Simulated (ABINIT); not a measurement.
**Calcium (Fm-3m): phonons and their coupling to the electrons**

Wanted: the coupling constant λ of Calcium (Fm-3m) at ambient pressure.

Program: ABINIT 10.8.3. Level of theory: DFT PBEsol, scalar-relativistic, plane waves, PseudoDojo norm-conserving pseudopotentials. Results are calculated unless marked as measured.

### Step 1. Set-up

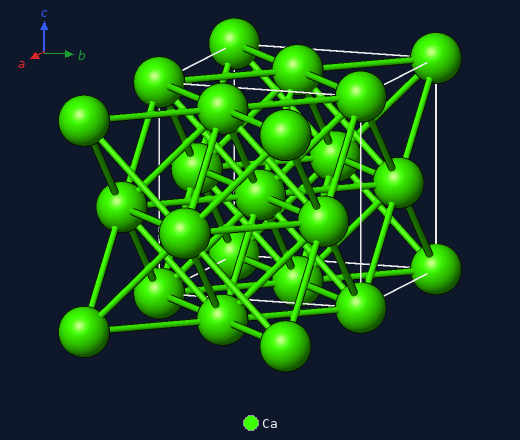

The starting structure, seen slightly off an axis (calcium green). 2×1×1 cells are drawn. This picture shows the conventional cell, with its axes. Some periodic images of atoms are drawn too.

### Step 2. A probe with smearing

A first run with smearing and empty bands tells whether the crystal has a gap, which decides between fixed occupations and smearing later on.

Contents of probe.abi:

```
# ground state
tolvrs 1.0d-08
prtden 1
prtwf 1

# basis, mesh and filling
ecut 28.0
ngkpt 6 6 6
nshiftk 1
shiftk 0.0 0.0 0.0
istwfk *1
occopt 7
tsmear 0.005
nband 11
nstep 100
diemac 9.0
prtebands 0
prtgsr 0

# cell and atoms
acell 3*1.0 Angstrom
rprim 
    0.0 2.7942 2.7942
    2.7942 0.0 2.7942
    2.7942 2.7942 0.0
ntypat 1
znucl 20
natom 1
typat 1
xred 
    0.0 0.0 0.0
pp_dirpath "./pseudo"
pseudos "Ca.upf"
```

Command:

```bash
OMP_NUM_THREADS=1 mpirun -n 4 abinit probe.abi > probe.log
```

Numbers of over 12 decimals in the logs are rounded to 6 here.

probe.abo, the main output file:

```text
[banners, grids, parts of the stress and lines that vanish by symmetry left out]
- input  file    -> probe.abi
- output file    -> probe.abo
- root for input  files -> probei
[...]
Symmetries : space group Fm -3 m (#225); Bravais cF (face-center cubic)
[...]
mpw =        2100          nfft =       46656          nkpt =          16
[...]
== DATASET  1 ==================================================================
[...]
cutoff_energies: {ecut:  28.0, pawecutdg:  -1.0, }
[...]
ETOT  1  -38.631764765798    -3.863E+01 6.531E-02 9.621E-01
 ETOT  2  -38.641344009041    -9.579E-03 1.225E-02 4.500E-02
 ETOT  3  -38.641353265804    -9.257E-06 5.845E-03 9.982E-03
 ETOT  4  -38.641354760374    -1.495E-06 9.149E-04 1.534E-04
 ETOT  5  -38.641354771830    -1.146E-08 3.356E-04 4.303E-07
 ETOT  6  -38.641354771875    -4.475E-11 8.728E-04 9.029E-09
 At SCF step    6       vres2   =  9.03E-09 < tolvrs=  1.00E-08 =>converged.
[...]
sigma(1 1)=  5.26688065E-05  sigma(3 2)=  0.00000000E+00
  sigma(2 2)=  5.26688065E-05  sigma(3 1)=  0.00000000E+00
  sigma(3 3)=  5.26688065E-05  sigma(2 1)=  0.00000000E+00
[...]
convergence: {deltae: -4.475E-11, res2:  9.029E-09, residm:  8.728E-04, diffor: null, }
etotal    :  -3.86413548E+01
[...]
sigma(1 1)=  5.26688065E-05  sigma(3 2)=  0.00000000E+00
  sigma(2 2)=  5.26688065E-05  sigma(3 1)=  0.00000000E+00
  sigma(3 3)=  5.26688065E-05  sigma(2 1)=  0.00000000E+00
[...]
- sigma(1 1)=  1.54956979E+00  sigma(3 2)=  0.00000000E+00
- sigma(2 2)=  1.54956979E+00  sigma(3 1)=  0.00000000E+00
- sigma(3 3)=  1.54956979E+00  sigma(2 1)=  0.00000000E+00
[...]
fcart     -0.0000000000E+00 -0.0000000000E+00 -0.0000000000E+00
           strten      5.2668806544E-05  5.2668806544E-05  5.2668806544E-05
================================================================================

[key lines of the parts left out:]
pressure_GPa:  -1.5496E+00
```

Run time: 3.5 s. Hardware: 4 MPI ranks of Arm Neoverse V1, shared host; 14 s of CPU time.

Numbers from this step:

- volume per atom: 43.63 Å³
- pressure: -1.550 GPa
- gap on the k-mesh: 0 eV

No gap opens on this mesh, so smearing is kept; the printed pressure holds the stress of the finite basis too.

### Step 3. Relaxing the cell and atoms

The harmonic expansion needs vanishing forces, and a free crystal bears no stress, so cell and atoms are brought to rest. Stress is more sensitive to the basis than forces are: the last 3 Ha under the cutoff are smoothed with ecutsm, and the cutoff is raised above that of the later runs.

Contents of relax.abi:

```
# relaxation
ionmov 2
optcell 2
dilatmx 1.08
ntime 40
tolmxf 1.0d-05
tolvrs 1.0d-14
prtwf 0
prtden 0
chksymtnons 0

# basis, mesh and filling
ecut 35.0
ecutsm 3.0
ngkpt 8 8 8
nshiftk 1
shiftk 0.0 0.0 0.0
istwfk *1
occopt 7
tsmear 0.01
nband 11
nstep 100
diemac 1000000.0
prtebands 0
prtgsr 0

# cell and atoms
acell 3*1.0 Angstrom
rprim 
    0.0 2.7942 2.7942
    2.7942 0.0 2.7942
    2.7942 2.7942 0.0
ntypat 1
znucl 20
natom 1
typat 1
xred 
    0.0 0.0 0.0
pp_dirpath "./pseudo"
pseudos "Ca.upf"
```

Command:

```bash
OMP_NUM_THREADS=1 mpirun -n 4 abinit relax.abi > relax.log
```

relax.abo, the main output file:

```text
[banners, grids, parts of the stress and lines that vanish by symmetry left out]
- input  file    -> relax.abi
- output file    -> relax.abo
- root for input  files -> relaxi
[...]
Symmetries : space group Fm -3 m (#225); Bravais cF (face-center cubic)
[...]
mpw =        3695          nfft =       91125          nkpt =          29
[...]
== DATASET  1 ==================================================================
[...]
cutoff_energies: {ecut:  35.0, pawecutdg:  -1.0, }
[...]
ETOT  1  -38.631430587982    -3.863E+01 1.205E-01 1.453E+00
 ETOT  2  -38.643129869365    -1.170E-02 6.859E-02 1.184E-01
 ETOT  3  -38.643135520114    -5.651E-06 5.401E-03 1.460E-02
 ETOT  4  -38.643136339541    -8.194E-07 3.183E-03 1.880E-04
 ETOT  5  -38.643136358415    -1.887E-08 3.108E-03 9.802E-06
[...]
At SCF step   10       vres2   =  2.04E-15 < tolvrs=  1.00E-14 =>converged.
[...]
sigma(1 1)=  3.90307267E-05  sigma(3 2)=  0.00000000E+00
  sigma(2 2)=  3.90307267E-05  sigma(3 1)=  0.00000000E+00
  sigma(3 3)=  3.90307267E-05  sigma(2 1)=  0.00000000E+00
[...]
convergence: {deltae: -1.350E-13, res2:  2.038E-15, residm:  4.452E-05, diffor: null, }
etotal    :  -3.86431364E+01
[...]
ETOT  1  -38.643117877179    -3.864E+01 1.290E-04 7.833E-01
[...]
At SCF step    9       vres2   =  1.24E-15 < tolvrs=  1.00E-14 =>converged.
[...]
sigma(1 1)=  3.73309780E-05  sigma(3 2)=  0.00000000E+00
  sigma(2 2)=  3.73309780E-05  sigma(3 1)=  0.00000000E+00
  sigma(3 3)=  3.73309780E-05  sigma(2 1)=  0.00000000E+00
[...]
convergence: {deltae:  1.293E-12, res2:  1.236E-15, residm:  1.798E-05, diffor: null, }
etotal    :  -3.86431758E+01
[...]
ETOT  1  -38.608268289173    -3.861E+01 1.341E-01 3.889E+02
[...]
At SCF step   10       vres2   =  8.08E-15 < tolvrs=  1.00E-14 =>converged.
[...]
sigma(1 1)= -2.69446548E-06  sigma(3 2)=  0.00000000E+00
  sigma(2 2)= -2.69446548E-06  sigma(3 1)=  0.00000000E+00
  sigma(3 3)= -2.69446548E-06  sigma(2 1)=  0.00000000E+00
[...]
convergence: {deltae: -1.428E-12, res2:  8.081E-15, residm:  3.683E-07, diffor: null, }
etotal    :  -3.86435521E+01
[...]
ETOT  1  -38.643461965016    -3.864E+01 4.698E-05 1.306E+00
[...]
At SCF step    9       vres2   =  1.15E-15 < tolvrs=  1.00E-14 =>converged.
[...]
sigma(1 1)=  1.52233549E-07  sigma(3 2)=  0.00000000E+00
  sigma(2 2)=  1.52233549E-07  sigma(3 1)=  0.00000000E+00
  sigma(3 3)=  1.52233549E-07  sigma(2 1)=  0.00000000E+00
[...]
convergence: {deltae: -3.126E-13, res2:  1.151E-15, residm:  2.980E-05, diffor: null, }
etotal    :  -3.86435537E+01
[...]
ETOT  1  -38.643553462306    -3.864E+01 2.127E-05 3.786E-03
[...]
ETOT  7  -38.643553731544    -2.274E-13 9.871E-06 2.413E-13
 ETOT  8  -38.643553731545    -1.030E-12 1.969E-05 4.701E-16
 At SCF step    8       vres2   =  4.70E-16 < tolvrs=  1.00E-14 =>converged.
[...]
sigma(1 1)=  5.28915125E-10  sigma(3 2)=  0.00000000E+00
  sigma(2 2)=  5.28915125E-10  sigma(3 1)=  0.00000000E+00
  sigma(3 3)=  5.28915124E-10  sigma(2 1)=  0.00000000E+00
[...]
convergence: {deltae: -1.030E-12, res2:  4.701E-16, residm:  1.969E-05, diffor: null, }
etotal    :  -3.86435537E+01
[...]
At Broyd/MD step   5, gradients are converged :
[...]
sigma(1 1)=  5.28915125E-10  sigma(3 2)=  0.00000000E+00
  sigma(2 2)=  5.28915125E-10  sigma(3 1)=  0.00000000E+00
  sigma(3 3)=  5.28915124E-10  sigma(2 1)=  0.00000000E+00
[...]
- sigma(1 1)=  1.55612202E-05  sigma(3 2)=  0.00000000E+00
- sigma(2 2)=  1.55612202E-05  sigma(3 1)=  0.00000000E+00
- sigma(3 3)=  1.55612202E-05  sigma(2 1)=  0.00000000E+00
[...]
fcart     -0.0000000000E+00 -0.0000000000E+00 -0.0000000000E+00
           strten      5.2891512524E-10  5.2891512481E-10  5.2891512437E-10
================================================================================

[key lines of the parts left out:]
pressure_GPa:  -1.5561E-05
Total energy (etotal) [Ha]= -3.86435537315451E+01
```

Elapsed: 59 s, on 4 MPI ranks.

The steps of the relaxation:

```csv
step,energy less that of the first step (eV),largest force (eV/Å),volume (Å³)
1,0.0000,0.0000,43.63
2,-0.0011,0.0000,43.48
3,-0.0113,0.0000,40.44
4,-0.0114,0.0000,40.63
5,-0.0114,0.0000,40.62
```

```csv
"conventional cell, symmetrised",before,after,change
a (Å),5.588,5.457,-2.4 %
b (Å),5.588,5.457,-2.4 %
c (Å),5.588,5.457,-2.4 %
volume (Å³/atom),43.63,40.62,-6.9 %
```

Final coordinates:

```xyz
1
Lattice="0.0000 2.7284 2.7284 2.7284 0.0000 2.7284 2.7284 2.7284 0.0000" Properties=species:S:1:pos:R:3 pbc="T T T"
Ca    0.0000    0.0000    0.0000
```

This step gave:

* volume per atom: 40.62 Å³
* pressure: -1.56e-5 GPa

The volume changes by -6.9 % in this run and stands -6.9 % from the first cell.

### Step 4. Ground state

First-order wavefunctions inherit every error of the ground state, hence the very tight tolvrs. Smearing stays on, as the first look found no gap above 0.3 eV.

Contents of gs.abi:

```
# ground state
tolvrs 1.0d-16
prtden 1
prtwf 1

# basis, mesh and filling
ecut 28.0
ngkpt 8 8 8
nshiftk 1
shiftk 0.0 0.0 0.0
istwfk *1
occopt 7
tsmear 0.01
nband 11
nstep 100
diemac 1000000.0
prtebands 0
prtgsr 0

# cell and atoms
acell 3*1.0 Angstrom
rprim 
    0.0 2.728404434 2.728404434
    2.728404434 0.0 2.728404434
    2.728404434 2.728404434 0.0
ntypat 1
znucl 20
natom 1
typat 1
xred 
    0.0 0.0 0.0
pp_dirpath "./pseudo"
pseudos "Ca.upf"
```

Command:

```bash
OMP_NUM_THREADS=1 mpirun -n 4 abinit gs.abi > gs.log
```

gs.abo, the main output file:

```text
[banners, grids, parts of the stress and lines that vanish by symmetry left out]
- input  file    -> gs.abi
- output file    -> gs.abo
- root for input  files -> gsi
[...]
Symmetries : space group Fm -3 m (#225); Bravais cF (face-center cubic)
[...]
mpw =        1964          nfft =       46656          nkpt =          29
[...]
== DATASET  1 ==================================================================
[...]
cutoff_energies: {ecut:  28.0, pawecutdg:  -1.0, }
[...]
ETOT  1  -38.631646927334    -3.863E+01 7.681E-02 8.459E-01
 ETOT  2  -38.643188707274    -1.154E-02 8.948E-03 4.740E-02
 ETOT  3  -38.643193582832    -4.876E-06 3.853E-03 7.516E-03
 ETOT  4  -38.643194468015    -8.852E-07 1.476E-03 8.979E-05
 ETOT  5  -38.643194477445    -9.431E-09 6.252E-04 2.388E-06
[...]
ETOT 10  -38.643194477689    -1.137E-12 2.053E-05 1.383E-16
 ETOT 11  -38.643194477689     5.684E-14 3.332E-05 8.733E-19
 At SCF step   11       vres2   =  8.73E-19 < tolvrs=  1.00E-16 =>converged.
[...]
sigma(1 1)=  1.27927828E-05  sigma(3 2)=  0.00000000E+00
  sigma(2 2)=  1.27927828E-05  sigma(3 1)=  0.00000000E+00
  sigma(3 3)=  1.27927828E-05  sigma(2 1)=  0.00000000E+00
[...]
convergence: {deltae:  5.684E-14, res2:  8.733E-19, residm:  3.332E-05, diffor: null, }
etotal    :  -3.86431945E+01
[...]
sigma(1 1)=  1.27927828E-05  sigma(3 2)=  0.00000000E+00
  sigma(2 2)=  1.27927828E-05  sigma(3 1)=  0.00000000E+00
  sigma(3 3)=  1.27927828E-05  sigma(2 1)=  0.00000000E+00
[...]
- sigma(1 1)=  3.76376664E-01  sigma(3 2)=  0.00000000E+00
- sigma(2 2)=  3.76376664E-01  sigma(3 1)=  0.00000000E+00
- sigma(3 3)=  3.76376664E-01  sigma(2 1)=  0.00000000E+00
[...]
fcart     -0.0000000000E+00 -0.0000000000E+00 -0.0000000000E+00
           strten      1.2792782775E-05  1.2792782775E-05  1.2792782775E-05
================================================================================

[key lines of the parts left out:]
pressure_GPa:  -3.7638E-01
```

Run time: 7.6 s. Hardware: 4 MPI ranks; 30 s of CPU time.

Numbers from this step:

- pressure: -0.3764 GPa

The cell stands at -0.38 GPa: the relaxation ran with a smoothed and higher cutoff, and the difference is a stress of the finite basis.

(Continued in part 2 of 5.)

[Host names and launcher messages were left out of these logs when they were recorded.]

[Logs are printed without paths, hosts, clocks, repeated set-up lines and the standing remarks that a program may print on its own settings, such as how far it seeks lower states.]

[Hosts, paths, dates, database ids (printed as entryN), source tags and the programs' standing remarks are cut or masked in the printed files.]
